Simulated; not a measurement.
## K2MoO4 (C2/m): H_O, q = +2

Aim: the structure, spin and electronic states of H_O in K2MoO4 (C2/m) with charge +2. The model is a cell of 56 host atoms with 1 O taken out and 1 H put in.

Program: an electronic-structure code. Level of theory: plane-wave PAW DFT, PBEsol; relaxation and single points of a defect supercell at fixed charge in a uniform background. Results are calculated unless marked as measured.

**1. The structure**

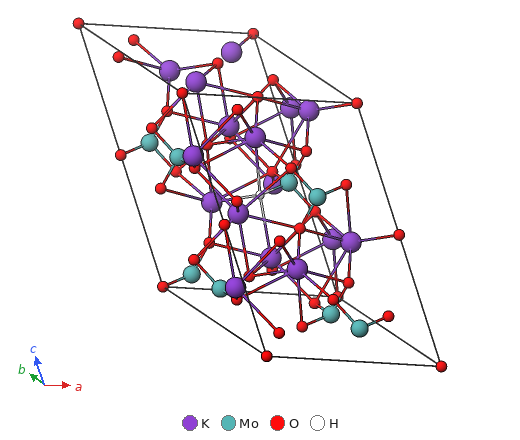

Start, viewed slightly off an axis; potassium purple, molybdenum teal, oxygen red, hydrogen white. Bonds to atoms that aren't drawn are left out. Some periodic images of atoms are drawn too.

The cell holds 56 atoms: 16 K, 8 Mo, 31 O and 1 H. Its edges and angles: a = 9.638 Å, b = 11.282 Å, c = 13.703 Å, α = 44.1°, β = 91.4°, γ = 81.4°. It derives from K2MoO4 (space group C2/m). Nearest the centre at fractional (0.347, 0.728, 0.414): H29 at 0.00 Å, Mo23 at 1.77 Å, K9 at 2.75 Å, K1 at 2.76 Å, O55 at 2.87 Å, K5 at 2.87 Å, O36 at 2.89 Å, O43 at 2.90 Å. The cell carries charge +2.

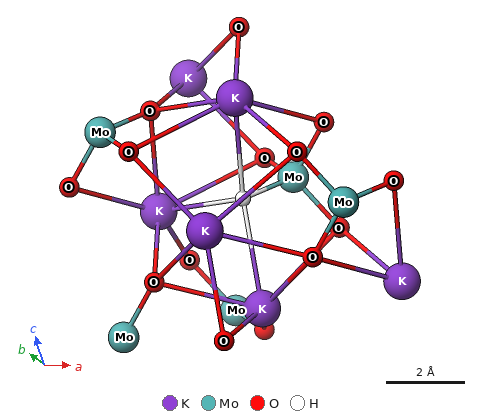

The atoms within 5 Å of the centre.

Screening for the image-charge correction: ε∞ = (2.71, 2.75, 2.72), ε0 = principal values (5.40, 6.49, 13.84), from a response run on this crystal (DFPT, PBEsol) at that run's own cell.

The cell's shortest repeat is 9.6 Å.

Spin is on, and the cell's moment is fixed at 1 μB.

**2. Relaxation, PBEsol**

Each atom starts 0.05 Å or so off its site in a random direction. Forces are taken at one point at (¼, ¼, ¼). The cell holds 2 electrons fewer than the neutral one, with a uniform background that keeps it neutral on the whole. The electron count is odd, so at least one spin is unpaired; this run locks the moment at 1 μB.

A first try with fixed occupations did not converge (60 cycles in all, 1.9 min). This run has a Fermi–Dirac width of 0.01 eV.

Contents of qp2_M1.relax_smeared/input.yaml:

```yaml
crystal:
  lattice:
    - [-3.24276049, 6.0559037, 6.76040207]
    - [9.04886798, 0.0, 6.73828767]
    - [12.29162847, 6.0559037, -0.0221144]
  atoms:
    - { symbol: K, position: [0.13761593, 0.62723073, 0.36238407] }
    - { symbol: K, position: [0.13761593, 0.62723073, 0.86238407] }
    - { symbol: K, position: [0.63761593, 0.12723073, 0.36238407] }
    - { symbol: K, position: [0.63761593, 0.12723073, 0.86238407] }
    - { symbol: K, position: [0.36238407, 0.87276927, 0.13761593] }
    - { symbol: K, position: [0.36238407, 0.87276927, 0.63761593] }
    - { symbol: K, position: [0.86238407, 0.37276927, 0.13761593] }
    - { symbol: K, position: [0.86238407, 0.37276927, 0.63761593] }
    - { symbol: K, position: [0.20372179, 0.04731594, 0.29627821] }
    - { symbol: K, position: [0.20372179, 0.04731594, 0.79627821] }
    - { symbol: K, position: [0.70372179, 0.54731594, 0.29627821] }
    - { symbol: K, position: [0.70372179, 0.54731594, 0.79627821] }
    - { symbol: K, position: [0.29627821, 0.45268406, 0.20372179] }
    - { symbol: K, position: [0.29627821, 0.45268406, 0.70372179] }
    - { symbol: K, position: [0.79627821, 0.95268406, 0.20372179] }
    - { symbol: K, position: [0.79627821, 0.95268406, 0.70372179] }
    - { symbol: Mo, position: [0.47504714, 0.29941831, 0.02495286] }
    - { symbol: Mo, position: [0.47504714, 0.29941831, 0.52495286] }
    - { symbol: Mo, position: [0.97504714, 0.79941831, 0.02495286] }
    - { symbol: Mo, position: [0.97504714, 0.79941831, 0.52495286] }
    - { symbol: Mo, position: [0.02495286, 0.20058169, 0.47504714] }
    - { symbol: Mo, position: [0.02495286, 0.20058169, 0.97504714] }
    - { symbol: Mo, position: [0.52495286, 0.70058169, 0.47504714] }
    - { symbol: Mo, position: [0.52495286, 0.70058169, 0.97504714] }
    - { symbol: O, position: [0.41436176, 0.51096924, 0.34694589] }
    - { symbol: O, position: [0.41436176, 0.51096924, 0.84694589] }
    - { symbol: O, position: [0.91436176, 0.01096924, 0.34694589] }
    - { symbol: O, position: [0.91436176, 0.01096924, 0.84694589] }
    - { symbol: H, position: [0.34694589, 0.72772311, 0.41436176] }
    - { symbol: O, position: [0.34694589, 0.72772311, 0.91436176] }
    - { symbol: O, position: [0.84694589, 0.22772311, 0.41436176] }
    - { symbol: O, position: [0.84694589, 0.22772311, 0.91436176] }
    - { symbol: O, position: [0.08563824, 0.98903076, 0.15305411] }
    - { symbol: O, position: [0.08563824, 0.98903076, 0.65305411] }
    - { symbol: O, position: [0.58563824, 0.48903076, 0.15305411] }
    - { symbol: O, position: [0.58563824, 0.48903076, 0.65305411] }
    - { symbol: O, position: [0.15305411, 0.77227689, 0.08563824] }
    - { symbol: O, position: [0.15305411, 0.77227689, 0.58563824] }
    - { symbol: O, position: [0.65305411, 0.27227689, 0.08563824] }
    - { symbol: O, position: [0.65305411, 0.27227689, 0.58563824] }
    - { symbol: O, position: [0.13656592, 0.22467252, 0.36343408] }
    - { symbol: O, position: [0.13656592, 0.22467252, 0.86343408] }
    - { symbol: O, position: [0.63656592, 0.72467252, 0.36343408] }
    - { symbol: O, position: [0.63656592, 0.72467252, 0.86343408] }
    - { symbol: O, position: [0.36343408, 0.27532748, 0.13656592] }
    - { symbol: O, position: [0.36343408, 0.27532748, 0.63656592] }
    - { symbol: O, position: [0.86343408, 0.77532748, 0.13656592] }
    - { symbol: O, position: [0.86343408, 0.77532748, 0.63656592] }
    - { symbol: O, position: [0.47534799, 0.14239928, 0.02465201] }
    - { symbol: O, position: [0.47534799, 0.14239928, 0.52465201] }
    - { symbol: O, position: [0.97534799, 0.64239928, 0.02465201] }
    - { symbol: O, position: [0.97534799, 0.64239928, 0.52465201] }
    - { symbol: O, position: [0.02465201, 0.35760072, 0.47534799] }
    - { symbol: O, position: [0.02465201, 0.35760072, 0.97534799] }
    - { symbol: O, position: [0.52465201, 0.85760072, 0.47534799] }
    - { symbol: O, position: [0.52465201, 0.85760072, 0.97534799] }
  host:
    repeats: [1, 1, 1]
    atoms:
      - { symbol: K, position: [0.13761593, 0.62723073, 0.36238407] }
      - { symbol: K, position: [0.13761593, 0.62723073, 0.86238407] }
      # ... 54 more atoms of the perfect host
total_charge: 2
basis:
  ecutwfc: 420
  xc_grid: 2
hamiltonian:
  xc: pbesol
kpoints:
  mp_grid: { grid: [1, 1, 1], shift: [0.25, 0.25, 0.25] }
magnetization:
  spin_polarized: true
  initial_magnetization: 1
  spin_locking: { lock_magnetization: hard }
scf:
  occupations: { method: fermi_dirac, width: 0.01 }
  max_iter: 60
output:
  forces: true
  charged_corrections:
    epsilon: [2.71, 2.75, 2.72]
    static_epsilon: [[6.43, 0.0, -0.24], [0.0, 13.84, 0.0], [-0.24, 0.0, 5.46]]
    defect_position: [0.346946, 0.727723, 0.414362]
relax:
  f_tol: 0.02
  max_steps: 80
  random_displacement: { amplitude: 0.05, seed: 4033 }
checkpoint:
  write: "../qp2_M1.relax_smeared.run"
  compress: false
  write_wavefunctions: true
  write_every: 100000
```

On the command line:

```console
$ dft run input.yaml --threads 4 --pin off --max-ram 7536MiB --backend cpu --events-out ev --progress --plain --runs-dir out
```

Numbers of over 12 decimals in the logs are rounded to 6 here.

The program printed:

```text
[... repeated set-up lines and file paths are left out, and long positions are rounded to six places ...]
Engine: dft, aarch64-unknown-linux-gnu
Pseudopotentials: kind: paw
Pseudopotential: K, paw, valence charge 9, recommended cutoff 420 eV (normal), K.paw
Pseudopotential: Mo, paw, valence charge 14, recommended cutoff 420 eV (normal), Mo.paw
Pseudopotential: O, paw, valence charge 6, recommended cutoff 420 eV (normal), O.paw
Pseudopotential: H, paw, valence charge 1, recommended cutoff 420 eV (normal), H.paw
Functional definition: PBEsol
  exchange = pbesol_x
  correlation = pbesol_c
Crystal: 56 atoms, lattice volume = 1005.578 Å³
Basis set: ecut = 420 eV, 19613 PW (Γ), exchange–correlation on 144×160×192 points (8 copies of the dense FFT grid, shifted against one another)
Bands: 277, of which v1, the nominal top of the filled ones, is band 221 counted from 1 (220 counted from 0)
Symmetry: 1 space group operations
k-points: 1
Non-local potential: K, projectors of the file, l = 0: 3, l = 1: 2, l = 2: 2
Non-local potential: Mo, projectors of the file, l = 0: 3, l = 1: 2, l = 2: 2, l = 3: 1
Non-local potential: O, projectors of the file, l = 0: 2, l = 1: 2, l = 2: 1
Non-local potential: H, projectors of the file, l = 0: 2, l = 1: 1
PAW form: soft (Blöchl's): semilocal exchange-correlation on the pseudo side does not see the compensation charge
PAW frozen core: K, regenerated for the run's functional, and the local potential with it (the file was generated under x = pbe(κ = 0.804, μ = 0.219515), c = pbe(β = 0.066725))
PAW frozen core: Mo, regenerated for the run's functional, and the local potential with it (the file was generated under x = pbe(κ = 0.804, μ = 0.219515), c = pbe(β = 0.066725))
PAW frozen core: O, regenerated for the run's functional, and the local potential with it (the file was generated under x = pbe(κ = 0.804, μ = 0.219515), c = pbe(β = 0.066725))
PAW one-centre angular grid: K, 110 points (default); XC on 64 Gauss nodes
PAW one-centre angular grid: Mo, 590 points (default); XC on 64 Gauss nodes
PAW one-centre angular grid: O, 110 points (default); XC on 64 Gauss nodes
PAW one-centre angular grid: H, 110 points (default); XC on 64 Gauss nodes
Initial density: superposition of atomic densities (chi_scale 0.1, normalization cell, long waves kept (reshape's long-wave potential 0.25 eV rms))
Starting moments: Σ|m| = 1 μB on 56 of 56 sites
Initial wavefunctions: pseudopotential atomic-orbital guess
Functional: x = pbesol(κ = 0.804, μ = 0.123457), c = pbesol(β = 0.046)
SCF iter   1: F=—  HF=-80858.594910 eV  |F-HF|=—  |Δ(HF+E_count)|=         —  Δρ=4.19e-2 (↑4.19e-2 ↓4.19e-2)  dr2=1.55e2  dr2_m=6.42e-2  M=1.000 μB ∫|m|=1.013 μB  β_m=0.30  ethr=3.10e-3  ⟨swp⟩=6.0  Hψ=2142  notcnv=0  defer=84
preconditioner: auto → Resta (q_TF=auto, 2.378 Å⁻¹)  ε∞=3.7  [insulator: Δε(μ)=0.036 eV  Ē_g=13.266 eV  σ=0.010 eV  W_gap=0.72  n_scr=232 (ndim 8)  ℏωp=21.7 eV  f_vac=0.001  D(μ)=24.28/eV (n_scr^D=156)  ε∞_Penn≈3.7]
spin=Collinear: Resta preconditioning applied to the charge; magnetization (m = ρ↑ − ρ↓) channel mixes plain (no charge-response kernel on spin).
SCF iter   2: F=—  HF=-80866.639284 eV  |F-HF|=—  |Δ(HF+E_count)|=    8.04e0  Δρ=2.38e-2 (↑2.36e-2 ↓2.38e-2)  dr2=4.39e1  dr2_m=3.09e-2  M=1.000 μB ∫|m|=1.033 μB  β_m=0.46  ethr=3.10e-3  ⟨swp⟩=3.0  Hψ=1076  notcnv=0  defer=104
SCF iter   3: F=—  HF=-80879.193962 eV  |F-HF|=—  |Δ(HF+E_count)|=    1.26e1  Δρ=8.65e-3 (↑8.65e-3 ↓8.56e-3)  dr2=5.00e0  dr2_m=9.30e-3  M=1.000 μB ∫|m|=1.115 μB  β_m=0.64  ethr=3.10e-3  ⟨swp⟩=6.5  Hψ=1001  notcnv=0  defer=104
SCF iter   4: F=—  HF=-80881.982931 eV  |F-HF|=—  |Δ(HF+E_count)|=    2.79e0  Δρ=4.23e-3 (↑4.04e-3 ↓4.23e-3)  dr2=6.80e-1  dr2_m=4.52e-3  M=1.000 μB ∫|m|=1.195 μB  β_m=0.73  ethr=1.13e-3  ⟨swp⟩=5.0  Hψ=938  notcnv=0  defer=104
SCF iter   5: F=—  HF=-80882.287074 eV  |F-HF|=—  |Δ(HF+E_count)|=   3.04e-1  Δρ=1.61e-3 (↑1.61e-3 ↓1.60e-3)  dr2=1.20e-1  dr2_m=3.10e-4  M=1.000 μB ∫|m|=1.221 μB  β_m=0.70  ethr=1.54e-4  ⟨swp⟩=4.5  Hψ=1383  notcnv=0  defer=104
SCF iter   6: F=—  HF=-80882.294971 eV  |F-HF|=—  |Δ(HF+E_count)|=         —  Δρ=6.57e-4 (↑6.09e-4 ↓6.57e-4)  dr2=2.31e-2  dr2_m=2.02e-4  M=1.000 μB ∫|m|=1.229 μB  β_m=0.70  ethr=2.73e-5  ⟨swp⟩=3.0  Hψ=904  notcnv=0  defer=104
SCF iter   7: F=—  HF=-80882.303369 eV  |F-HF|=—  |Δ(HF+E_count)|=   8.40e-3  Δρ=2.86e-4 (↑2.79e-4 ↓2.86e-4)  dr2=5.53e-3  dr2_m=1.99e-5  M=1.000 μB ∫|m|=1.231 μB  β_m=0.85  ethr=5.24e-6  ⟨swp⟩=3.0  Hψ=743  notcnv=0  defer=104
SCF iter   8: F=—  HF=-80882.307429 eV  |F-HF|=—  |Δ(HF+E_count)|=   4.06e-3  Δρ=1.35e-4 (↑1.09e-4 ↓1.35e-4)  dr2=6.84e-4  dr2_m=1.27e-5  M=1.000 μB ∫|m|=1.233 μB  β_m=0.79  ethr=1.25e-6  ⟨swp⟩=2.0  Hψ=750  notcnv=0  defer=104
SCF iter   9: F=—  HF=-80882.307718 eV  |F-HF|=—  |Δ(HF+E_count)|=   2.89e-4  Δρ=5.84e-5 (↑4.57e-5 ↓5.84e-5)  dr2=1.03e-4  dr2_m=3.64e-6  M=1.000 μB ∫|m|=1.233 μB  β_m=0.86  ethr=1.55e-7  ⟨swp⟩=2.0  Hψ=898  notcnv=0  defer=104
SCF iter  10: F=—  HF=-80882.307783 eV  |F-HF|=—  |Δ(HF+E_count)|=   6.50e-5  Δρ=2.62e-5 (↑2.62e-5 ↓2.45e-5)  dr2=2.26e-5  dr2_m=3.48e-7  M=1.000 μB ∫|m|=1.233 μB  β_m=0.76  ethr=2.33e-8  ⟨swp⟩=2.0  Hψ=890  notcnv=0  defer=104
SCF iter  11: F=—  HF=-80882.307789 eV  |F-HF|=—  |Δ(HF+E_count)|=   5.83e-6  Δρ=1.07e-5 (↑6.90e-6 ↓1.07e-5)  dr2=2.35e-6  dr2_m=3.09e-7  M=1.000 μB ∫|m|=1.233 μB  β_m=0.85  ethr=5.12e-9  ⟨swp⟩=2.0  Hψ=916  notcnv=0  defer=104
SCF iter  12: F=—  HF=-80882.307791 eV  |F-HF|=—  |Δ(HF+E_count)|=   1.87e-6  Δρ=3.78e-6 (↑3.34e-6 ↓3.78e-6)  dr2=4.08e-7  dr2_m=1.66e-8  M=1.000 μB ∫|m|=1.233 μB  β_m=0.84  ethr=5.34e-10  ⟨swp⟩=2.0  Hψ=888  notcnv=0  defer=104
SCF iter  13: F=—  HF=-80882.307791 eV  |F-HF|=—  |Δ(HF+E_count)|=   2.70e-7  Δρ=9.24e-6 (↑1.24e-6 ↓9.24e-6)  dr2=1.64e-6  dr2_m=1.82e-7  M=1.000 μB ∫|m|=1.233 μB  β_m=0.85  ethr=9.25e-11  ⟨swp⟩=1.0  Hψ=1532  notcnv=0
SCF iter  14: F=—  HF=-80882.307791 eV  |F-HF|=—  |Δ(HF+E_count)|=   4.68e-8  Δρ=1.11e-5 (↑4.63e-7 ↓1.11e-5)  dr2=2.20e-6  dr2_m=2.77e-7  M=1.000 μB ∫|m|=1.233 μB  β_m=0.87  ethr=9.25e-11  ⟨swp⟩=2.0  Hψ=793  notcnv=0
SCF iter  15: F=-80882.307791 eV  HF=-80882.307791 eV  |F-HF|=5.32e-8  |Δ(HF+E_count)|=   2.54e-8  Δρ=1.90e-6 (↑5.31e-7 ↓1.90e-6)  dr2=6.38e-8  dr2_m=7.22e-9  M=1.000 μB ∫|m|=1.233 μB  ethr=9.25e-11  ⟨swp⟩=2.0  Hψ=927  notcnv=0
SCF 1 converged in 15 iterations: F = -80882.307791 eV  dr2 = 6.38e-8
  greatest PAW one-centre occupation: 0.999 electrons in one spin orbital (limit 2), on the Mo atom at site 21 (counted from 0), in its partial waves of l = 0
[...]
SCF iter   7: F=—  HF=-80883.995298 eV  |F-HF|=—  |Δ(HF+E_count)|=   1.23e-6  Δρ=6.90e-6 (↑4.29e-6 ↓6.90e-6)  dr2=1.41e-6  dr2_m=1.80e-7  M=1.000 μB ∫|m|=1.242 μB  β_m=0.99  ethr=9.53e-10  ⟨swp⟩=2.0  Hψ=810  notcnv=0  defer=104
SCF iter   8: F=—  HF=-80883.995298 eV  |F-HF|=—  |Δ(HF+E_count)|=   5.01e-8  Δρ=3.16e-6 (↑1.50e-6 ↓3.16e-6)  dr2=3.78e-7  dr2_m=1.60e-8  M=1.000 μB ∫|m|=1.242 μB  β_m=0.99  ethr=3.20e-10  ⟨swp⟩=2.0  Hψ=881  notcnv=0  defer=104
SCF iter   9: F=—  HF=-80883.995298 eV  |F-HF|=—  |Δ(HF+E_count)|=   3.11e-8  Δρ=1.36e-6 (↑1.22e-6 ↓1.36e-6)  dr2=1.14e-7  dr2_m=3.19e-9  M=1.000 μB ∫|m|=1.242 μB  β_m=1.00  ethr=8.56e-11  ⟨swp⟩=2.0  Hψ=896  notcnv=0  defer=104
SCF iter  10: F=—  HF=-80883.995298 eV  |F-HF|=—  |Δ(HF+E_count)|=   1.51e-9  Δρ=5.43e-7 (↑4.35e-7 ↓5.43e-7)  dr2=3.40e-8  dr2_m=4.91e-10  M=1.000 μB ∫|m|=1.242 μB  β_m=1.00  ethr=2.58e-11  ⟨swp⟩=2.0  Hψ=896  notcnv=0  defer=104
iter 11 did not close the SCF: its close was put off for a magnetic moment that had not settled (scf_convergence_deferred on its scf_iter line)
SCF iter  11: F=-80883.995298 eV  HF=-80883.995298 eV  |F-HF|=3.57e-8  |Δ(HF+E_count)|=  4.66e-10  Δρ=1.65e-6 (↑2.97e-7 ↓1.65e-6)  dr2=4.49e-8  dr2_m=6.47e-9  M=1.000 μB ∫|m|=1.242 μB  β_m=1.00  ethr=7.70e-12  ⟨swp⟩=1.0  Hψ=1283  notcnv=0
iter 12 did not close the SCF: its close was put off for a magnetic moment that had not settled (scf_convergence_deferred on its scf_iter line)
SCF iter  12: F=-80883.995298 eV  HF=-80883.995298 eV  |F-HF|=4.34e-8  |Δ(HF+E_count)|=  6.84e-10  Δρ=1.70e-6 (↑2.63e-7 ↓1.70e-6)  dr2=5.06e-8  dr2_m=6.06e-9  M=1.000 μB ∫|m|=1.242 μB  β_m=1.00  ethr=7.70e-12  ⟨swp⟩=1.0  Hψ=1156  notcnv=0
iter 13 did not close the SCF: its close was put off for a magnetic moment that had not settled (scf_convergence_deferred on its scf_iter line)
SCF iter  13: F=-80883.995298 eV  HF=-80883.995298 eV  |F-HF|=1.77e-8  |Δ(HF+E_count)|=  9.46e-10  Δρ=1.08e-6 (↑2.06e-7 ↓1.08e-6)  dr2=2.04e-8  dr2_m=2.45e-9  M=1.000 μB ∫|m|=1.242 μB  β_m=0.92  ethr=7.70e-12  ⟨swp⟩=1.0  Hψ=1116  notcnv=0
SCF iter  14: F=-80883.995298 eV  HF=-80883.995298 eV  |F-HF|=1.69e-9  |Δ(HF+E_count)|=  7.28e-10  Δρ=3.08e-7 (↑8.66e-8 ↓3.08e-7)  dr2=2.12e-9  dr2_m=2.04e-10  M=1.000 μB ∫|m|=1.242 μB  ethr=4.63e-12  ⟨swp⟩=1.0  Hψ=1116  notcnv=0
the starting moments were not kept: 4 of 56 ended reversed and 0 kept their direction, counting a site from 0.1 of the cell's largest site moment. [...]
SCF 9 converged in 14 iterations: F = -80883.995298 eV  dr2 = 2.12e-9
relax step   9: F+E_penalty+E_count = -80883.99529759 eV  Δ(F+E_penalty+E_count) = -2.440e-4 eV  max|allowed force component| = 1.069e-2 eV/Å  Δτ_max = 0.0163 Å  (14 SCF iters, accepted)
NSCF: frozen V_eff on 1 k-points
the band table was solved once a step of the walk had ended and its energy, with any forces and stress, was formed, with the checks that follow a solve (2140 applications of the Hamiltonian). They found nothing against the state; [...]
SCF converged after 14 iterations
Stability checked in part: among states of this total moment the steps that led to this state did not find it unstable. No probe was made; neither looks for a lower state of another moment (fixed_total_moment; see scf.lower_state_search)
Magnetization: 1.0000 μB (221.0000 up, 220.0000 down)
Absolute magnetization: 1.2427 μB (∫|ρ↑−ρ↓|, with the PAW one-centre terms)
Spin contamination: 0.0014 ħ² per cell (⟨S²⟩ above its minimum at these occupations)
Per-site moments (μB) at R_I (Å): [(-7.829607106696878e-5, 1.081426), (-0.000143436, 1.111013), (-6.965734703719672e-5, 1.117912), [... 53 left out ...]
Free energy (F): -80883.995298 eV
Harris-Foulkes:  -80883.995298 eV  (|F-HF|=1.69e-9)
Internal energy: -80883.981891 eV  (E = F + TS)
E sigma→0 (E₀):  -80883.988595 eV
Entropy (-TS):   -0.013406 eV (-0.239 meV/atom)
Fermi energy:    3.360473 (↑ 4.909681, ↓ 3.360473) eV
--- Per-component energies (eV) ---
  E_band       = -4272.862203
  E_kinetic    = 12955.766598
  E_local      = -36185.391555  (includes V_loc(G=0)·N_el)
  E_nonlocal   = 2854.652380
  E_hartree    = 13064.857740
  E_xc         = -5829.726574
  E_vxc        = -7310.796873  (∫ρ·V_xc dr)
  E_paw        = -42044.057153  (= ΣΔE_a)
  E_vpaw       = -2716.883030  (= ΣTr[D̂ρ^β])
  E_aug_tail   = 0.074645  (compensation charges beyond the density's cutoff)
  E_ewald      = -25704.652455
  E_core_change = 4.494482  (= ΣΔE_core)
  E_smearing   = -0.013406  (= −TS)
  E_closure    = 0.000000  (closes the sum)
  E_deformation_potential = 26.006642  (in the stress; not in F)
  Σ components = -80883.995298   (vs F -80883.995298, Δ=0.00e0)
--- Forces (eV/Å), atoms counted from 1 ---
  atom   1  K      0.00043223     0.00001229    -0.00156888
  atom   2  K     -0.00295895     0.00058141    -0.00048790
  [... 2 atoms left out ...]
  atom   5  K     -0.00126184    -0.00282222     0.00086757
  [... 3 atoms left out ...]
  atom   9  K      0.00338042     0.00005267     0.00270157
  [... 4 atoms left out ...]
  atom  14  K     -0.00088997     0.00163722    -0.00053045
  [... 8 atoms left out ...]
  atom  23  Mo     0.00327142     0.00467937     0.00476561
  [... 5 atoms left out ...]
  atom  29  H     -0.00241458    -0.00163420    -0.00073753
  [... 3 atoms left out ...]
  atom  33  O      0.00215591    -0.00143928     0.00118649
  [... 2 atoms left out ...]
  atom  36  O     -0.00368161    -0.00286849     0.00048875
  [... 6 atoms left out ...]
  atom  43  O      0.00184424     0.00260534    -0.00517247
  [... 11 atoms left out ...]
  atom  55  O      0.00072492     0.00080212    -0.00198513
  [... 1 atom left out ...]
  max |Σ_I F_I| component: 7.01e-6 eV/Å
--- Charged-cell corrections in eV (Makov–Payne, q = +2.000 e, ε = [[6.430, 0.000, -0.240], [0.000, 13.840, 0.000], [-0.240, 0.000, 5.460]]) ---
  F (periodic)     = -80883.995298  (uncorrected; the corrections below are reported, never added to it)
  E_corr1          = +1.001471  (monopole, q²α_M/2ε̄L, of the cell on which ε is isotropic)
  F Makov-Payne    = -80882.993826  (F + E_corr1; no measured alignment; for a localised charge, not one spread in a band: unchecked)
  no potential alignment in this run, which stands beside a crystal: run the host's input off dft write-host-input, and read the two finished runs by dft place-levels (neither reads a slab, a wire or a sheet, whose cell leaves a vacuum)
--- Band table (eV) ---
  k-point 0 ↑: bands = ["-57.3792", "-56.6869", "-56.6727", "-56.6597", [... 269 left out ...] "11.8631", "11.9542", "11.9846", "12.0446"]
  k-point 0 ↓: bands = ["-57.3792", "-56.6934", "-56.6847", "-56.6715", [... 269 left out ...] "11.8711", "11.9626", "11.9911", "12.0516"]
--- Relaxed structure (9 steps of the walk, 9 accepted, 0 SCFs on fresh bases) ---
  F+E_penalty+E_count = -80883.99529759 eV   max|allowed force component| = 1.069e-2 eV/Å
  atoms:
    - { symbol: K, position: [0.125156, 0.624751, 0.357794] }
    - { symbol: K, position: [0.133994, 0.627667, 0.861139] }
    [... 2 atoms left out ...]
    - { symbol: K, position: [0.358335, 0.883804, 0.117188] }
    [... 3 atoms left out ...]
    - { symbol: K, position: [0.191586, 0.070920, 0.283656] }
    [... 4 atoms left out ...]
    - { symbol: K, position: [0.296896, 0.433018, 0.724988] }
    [... 8 atoms left out ...]
    - { symbol: Mo, position: [0.529726, 0.702674, 0.474789] }
    [... 5 atoms left out ...]
    - { symbol: H, position: [0.353314, 0.728894, 0.418523] }
    [... 3 atoms left out ...]
    - { symbol: O, position: [0.095304, 0.977717, 0.161130] }
    [... 2 atoms left out ...]
    - { symbol: O, position: [0.586683, 0.495240, 0.649333] }
    [... 6 atoms left out ...]
    - { symbol: O, position: [0.629104, 0.732185, 0.357871] }
    [... 11 atoms left out ...]
    - { symbol: O, position: [0.521868, 0.862902, 0.468125] }
    [... 1 atom left out ...]
```

It took 9.5 min on 4 threads of Arm Neoverse V2, shared host; peak memory 3.2 GiB; 37 min of CPU time.

(Continued in part 2 of 2.)

[Logs are printed without paths, hosts, clocks, repeated set-up lines and the standing remarks that a program may print on its own settings, such as how far it seeks lower states.]

[Hosts, paths, dates, database ids (printed as entryN), source tags and the programs' standing remarks are cut or masked in the printed files.]

[A defect's name tells the site on which it was built; relaxed atoms can leave that site.]

[For some hosts the program warned that the k-mesh of the response run may be too coarse for force constants and the static dielectric constant; such warnings are not shown here.]
